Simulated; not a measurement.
# BH4NOSi: single points with varied inputs

How do the results and run time of BH4NOSi respond when the settings are drawn wide?

Method: the settings change from run to run; program: unnamed code, Gaussian basis.

### 1 The molecule

An earlier PBE0-D4 in a triple-zeta def2 set relaxation fixed the geometry.

SMILES `O[SiH]1BN1`, 8 atoms, charge 0, spin multiplicity 1.

Atoms are counted from 1 here; the program's logs count them from 0.

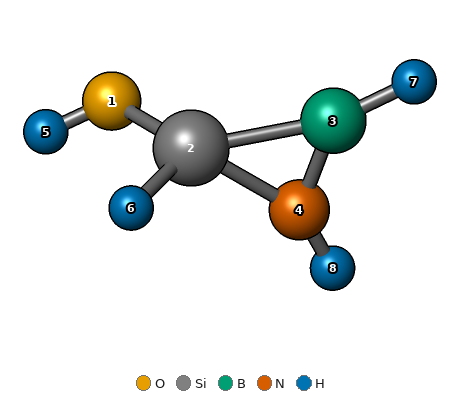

The structure; oxygen amber, silicon grey, boron teal, nitrogen orange, hydrogen blue; atoms are numbered from 1 in the order of the file.

### 2 PBE0/def2-TZVP

This run has charge +1, multiplicity 2, restricted open-shell orbitals, D3(BJ) dispersion.

File in.yaml:

```yaml
crystal:
  periodic: [false, false, false]
  atoms:
    - {symbol: O, position_ang: [-0.643433, 1.097178, -1.432590]}
    - {symbol: Si, position_ang: [0.063540, 0.650348, -0.017183]}
    - {symbol: B, position_ang: [1.159990, -0.897331, 0.184688]}
    - {symbol: N, position_ang: [-0.182507, -0.980089, 0.541957]}
    - {symbol: H, position_ang: [-1.337360, 1.756132, -1.382259]}
    - {symbol: H, position_ang: [-0.249128, 1.690466, 0.995960]}
    - {symbol: H, position_ang: [2.068834, -1.662894, 0.164557]}
    - {symbol: H, position_ang: [-0.787936, -1.710909, 0.889071]}
basis:
  gaussian: {orbitals: def2-TZVP}
total_charge: 1
magnetization: {spin_polarized: false, initial_magnetization: 1}
hamiltonian: {xc: {name: PBE0}, dispersion: d3bj}
output: {forces: true}
```

On the command line:

```console
$ dft run in.yaml --threads 2 --pin off --events-out ev --progress --plain --max-ram 4352MiB
```

Output, shortened:

```text
Functional definition: PBE0
  name "PBE0"
  cite "Adamo & Barone, J. Chem. Phys. 110, 6158 (1999) doi:10.1063/1.478522"
  cite "Perdew, Burke & Ernzerhof, Phys. Rev. Lett. 77, 3865 (1996) doi:10.1103/PhysRevLett.77.3865"
  parent pbe
[...]
919 factors; their error is unknown
[...]
mean field -12141.85495766 eV, -446.2049396490 hartree, gradient 3.7e-5 eV, S^2 0.750000; 1 other end points of the search recorded, 0 dependent functions left out
[...]
reference -12141.85498774 eV, -446.2049407546 hartree; 19, 18 occupied and 135, 136 virtual orbitals, 919 factors
Total energy: -12141.97645687 eV, -446.2094046629 hartree
Atom 0 at    -0.643433     1.097178    -1.432590 Å, force     1.192032    -1.265406     1.319080 eV/Å
Atom 1 at     0.063540     0.650348    -0.017183 Å, force    -4.520639     2.834727    -0.961041 eV/Å
Atom 2 at     1.159990    -0.897331     0.184688 Å, force    -1.013591    -4.210991     1.413681 eV/Å
Atom 3 at    -0.182507    -0.980089     0.541957 Å, force     3.568718     1.591747    -1.253214 eV/Å
Atom 4 at    -1.337360     1.756132    -1.382259 Å, force    -0.084981     0.525042    -0.178180 eV/Å
Atom 5 at    -0.249128     1.690466     0.995960 Å, force     0.729970    -0.093859     0.008835 eV/Å
Atom 6 at     2.068834    -1.662894     0.164557 Å, force     0.517557     0.705944    -0.269308 eV/Å
Atom 7 at    -0.787936    -1.710909     0.889071 Å, force    -0.389067    -0.087203    -0.079852 eV/Å
Dipole moment:     0.050653    -0.147791     0.429719 e Å
```

Wall time 5.5 s (2 threads of AMD EPYC 7B13, shared host); peak memory 0.45 GiB.

Largest force 5.422 eV/Å.

### 3 B2PLYP/aug-cc-pVTZ

This run has atoms shaken by 0.03 Å.

File in.yaml:

```yaml
crystal:
  periodic: [false, false, false]
  atoms:
    - {symbol: O, position_ang: [-0.615277, 1.076218, -1.429838]}
    - {symbol: Si, position_ang: [0.027562, 0.661572, -0.019039]}
    - {symbol: B, position_ang: [1.164397, -0.949945, 0.160655]}
    - {symbol: N, position_ang: [-0.233148, -0.977869, 0.555724]}
    - {symbol: H, position_ang: [-1.328799, 1.731464, -1.377178]}
    - {symbol: H, position_ang: [-0.245191, 1.720534, 1.039720]}
    - {symbol: H, position_ang: [2.088416, -1.673670, 0.164386]}
    - {symbol: H, position_ang: [-0.761314, -1.734793, 0.889799]}
basis:
  gaussian: {orbitals: aug-cc-pVTZ}
hamiltonian: {xc: {name: B2PLYP}}
```

Same command.

Output, shortened:

```text
Functional definition: B2PLYP
  name "B2PLYP"
  cite "Grimme, J. Chem. Phys. 124, 034108 (2006) doi:10.1063/1.2148954"
  cite "Becke, Phys. Rev. A 38, 3098 (1988) doi:10.1103/PhysRevA.38.3098"
  cite "Lee, Yang & Parr, Phys. Rev. B 37, 785 (1988) doi:10.1103/PhysRevB.37.785"
[...]
1600 factors; integrals over basis functions are off by at most 1.0e-3 eV
[...]
mean field -12146.71240439 eV, -446.3834475239 hartree, gradient 3.0e-6 eV, S^2 0.000000; 0 other end points of the search recorded, 0 dependent functions left out
8 core orbitals not correlated: weight in the atoms' cores, before any rotation towards them, 1.000 or more for the frozen orbitals, at most 0.000 for the correlated occupied ones
reference -12146.71259132 eV, -446.3834543934 hartree; 11, 11 occupied and 261, 261 virtual orbitals, 1600 factors
second order -22.40234160 eV of doubles, -0.00000000 eV of singles
Total energy: -12152.76122355 eV, -446.6057375280 hartree
```

It took 11 s on 2 threads of AMD EPYC 7B13, shared host; peak memory 0.91 GiB.

### 4 SVWN5/aug-cc-pVDZ

This run has unrestricted orbitals, atoms shaken by 0.15 Å, the search for lower states set to off.

File in.yaml:

```yaml
crystal:
  periodic: [false, false, false]
  atoms:
    - {symbol: O, position_ang: [-0.540914, 1.134630, -1.455798]}
    - {symbol: Si, position_ang: [0.088036, 0.636593, 0.074087]}
    - {symbol: B, position_ang: [1.120840, -0.980211, 0.122067]}
    - {symbol: N, position_ang: [-0.150955, -0.512267, 0.451463]}
    - {symbol: H, position_ang: [-1.412536, 1.753173, -1.563595]}
    - {symbol: H, position_ang: [-0.147148, 1.782945, 1.147505]}
    - {symbol: H, position_ang: [1.901076, -1.583030, 0.332881]}
    - {symbol: H, position_ang: [-0.791753, -1.553570, 0.690567]}
basis:
  gaussian: {orbitals: aug-cc-pVDZ}
magnetization: {spin_polarized: true, initial_magnetization: 0}
hamiltonian: {xc: {name: SVWN5}}
scf: {lower_state_search: off}
output: {forces: true}
```

The command is unchanged.

Output, shortened:

```text
Functional definition: SVWN5
  name "SVWN5"
  cite "Dirac, Proc. Camb. Phil. Soc. 26, 376 (1930) doi:10.1017/S0305004100016108"
  cite "Slater, Phys. Rev. 81, 385 (1951) doi:10.1103/PhysRev.81.385"
  cite "Vosko, Wilk & Nusair, Can. J. Phys. 58, 1200 (1980) doi:10.1139/p80-159"
[...]
1181 factors; their error is unknown
[...]
mean field -12080.29202257 eV, -443.9425435135 hartree, gradient 2.6e-6 eV, S^2 0.000000; 0 other end points of the search recorded, 0 dependent functions left out
[...]
reference -12080.29211557 eV, -443.9425469310 hartree; 19, 19 occupied and 113, 113 virtual orbitals, 1181 factors
Total energy: -12080.29211557 eV, -443.9425469310 hartree
Atom 0 at    -0.540914     1.134630    -1.455798 Å, force    -2.531938     1.819117     0.029141 eV/Å
Atom 1 at     0.088036     0.636593     0.074087 Å, force    10.034161    47.594627   -15.618931 eV/Å
Atom 2 at     1.120840    -0.980211     0.122067 Å, force    -4.606165     8.084929    -1.256710 eV/Å
Atom 3 at    -0.150955    -0.512267     0.451463 Å, force   -11.859876   -53.745359    15.862904 eV/Å
Atom 4 at    -1.412536     1.753173    -1.563595 Å, force     2.932633    -1.955113     0.662681 eV/Å
Atom 5 at    -0.147148     1.782945     1.147505 Å, force     0.116750    -0.435626    -0.816659 eV/Å
Atom 6 at     1.901076    -1.583030     0.332881 Å, force     5.249200    -5.263589     1.180401 eV/Å
Atom 7 at    -0.791753    -1.553570     0.690567 Å, force     0.665234     3.901013    -0.042828 eV/Å
Dipole moment:    -0.357751    -0.381907     0.233581 e Å
Checks for a lower state left out: stability, starts, cluster_reference, orbital_swaps, neighbouring_geometries, increment
```

Run time: 1.3 s. Hardware: 2 threads of AMD EPYC 7B13, shared host.

Largest force 57.279 eV/Å, dipole 2.75 D, ⟨S²⟩ 0.000.

### 5 SVWN5/aug-cc-pVDZ

Set apart from the defaults: charge -1, multiplicity 2, restricted open-shell orbitals, high accuracy.

File in.yaml:

```yaml
crystal:
  periodic: [false, false, false]
  atoms:
    - {symbol: O, position_ang: [-0.643433, 1.097178, -1.432590]}
    - {symbol: Si, position_ang: [0.063540, 0.650348, -0.017183]}
    - {symbol: B, position_ang: [1.159990, -0.897331, 0.184688]}
    - {symbol: N, position_ang: [-0.182507, -0.980089, 0.541957]}
    - {symbol: H, position_ang: [-1.337360, 1.756132, -1.382259]}
    - {symbol: H, position_ang: [-0.249128, 1.690466, 0.995960]}
    - {symbol: H, position_ang: [2.068834, -1.662894, 0.164557]}
    - {symbol: H, position_ang: [-0.787936, -1.710909, 0.889071]}
basis:
  gaussian: {orbitals: aug-cc-pVDZ}
total_charge: -1
magnetization: {spin_polarized: false, initial_magnetization: 1}
hamiltonian: {xc: {name: SVWN5}}
accuracy: high
```

The command is unchanged.

Output, shortened:

```text
Functional definition: SVWN5
  name "SVWN5"
  cite "Dirac, Proc. Camb. Phil. Soc. 26, 376 (1930) doi:10.1017/S0305004100016108"
  cite "Slater, Phys. Rev. 81, 385 (1951) doi:10.1103/PhysRev.81.385"
  cite "Vosko, Wilk & Nusair, Can. J. Phys. 58, 1200 (1980) doi:10.1139/p80-159"
[...]
2576 factors; integrals over basis functions are off by at most 3.2e-9 eV
[...]
mean field -12090.87402850 eV, -444.3314250585 hartree, gradient 9.3e-8 eV, S^2 0.750000; 12 other end points of the search recorded, 0 dependent functions left out
reference -12090.87403154 eV, -444.3314251703 hartree; 20, 19 occupied and 112, 113 virtual orbitals, 2576 factors
Total energy: -12090.87403154 eV, -444.3314251703 hartree
```

Wall time 12 s (2 threads of AMD EPYC 7B13, shared host); peak memory 0.56 GiB.

### 6 PBEsol/STO-3G

Options: D3(BJ) dispersion, relativity set to none.

Edit in.yaml of step 5 so:

```diff
@@ -12,6 +12,4 @@
 basis:
-  gaussian: {orbitals: aug-cc-pVDZ}
-total_charge: -1
-magnetization: {spin_polarized: false, initial_magnetization: 1}
-hamiltonian: {xc: {name: SVWN5}}
-accuracy: high
+  gaussian: {orbitals: STO-3G}
+hamiltonian: {xc: {name: PBEsol}, dispersion: d3bj, pseudopotentials: {relativity: none}}
+output: {forces: true}
```

Launched as before.

Output, shortened:

```text
Functional definition: PBEsol
  name "PBEsol"
  cite "Perdew et al., Phys. Rev. Lett. 100, 136406 (2008) doi:10.1103/PhysRevLett.100.136406"
  cite "Perdew, Burke & Ernzerhof, Phys. Rev. Lett. 77, 3865 (1996) doi:10.1103/PhysRevLett.77.3865"
  parent pbesol
[...]
354 factors; integrals over basis functions are off by at most 9.2e-5 eV
[...]
mean field -11967.47023593 eV, -439.7964193277 hartree, gradient 2.6e-5 eV, S^2 0.000000; 0 other end points of the search recorded, 0 dependent functions left out
[...]
reference -11967.47025778 eV, -439.7964201309 hartree; 19, 19 occupied and 9, 9 virtual orbitals, 354 factors
Total energy: -11967.52402961 eV, -439.7983962090 hartree
Atom 0 at    -0.643433     1.097178    -1.432590 Å, force     2.216506    -2.651958    -2.337083 eV/Å
Atom 1 at     0.063540     0.650348    -0.017183 Å, force     1.021985     1.076014     1.253468 eV/Å
Atom 2 at     1.159990    -0.897331     0.184688 Å, force    -0.505707     0.164576    -0.051204 eV/Å
Atom 3 at    -0.182507    -0.980089     0.541957 Å, force     1.265336     0.601375    -0.498080 eV/Å
Atom 4 at    -1.337360     1.756132    -1.382259 Å, force    -2.504523     2.421330     0.932400 eV/Å
Atom 5 at    -0.249128     1.690466     0.995960 Å, force     0.116046    -0.423321    -0.062585 eV/Å
Atom 6 at     2.068834    -1.662894     0.164557 Å, force    -0.273115     0.416451    -0.013494 eV/Å
Atom 7 at    -0.787936    -1.710909     0.889071 Å, force    -1.336528    -1.604467     0.776577 eV/Å
Dipole moment:    -0.424851     0.198092     0.150662 e Å
```

It took 0.5 s on 2 threads of AMD EPYC 7B13, shared host.

Largest force 4.172 eV/Å, dipole 2.37 D.

(Continued in part 2 of 2.)
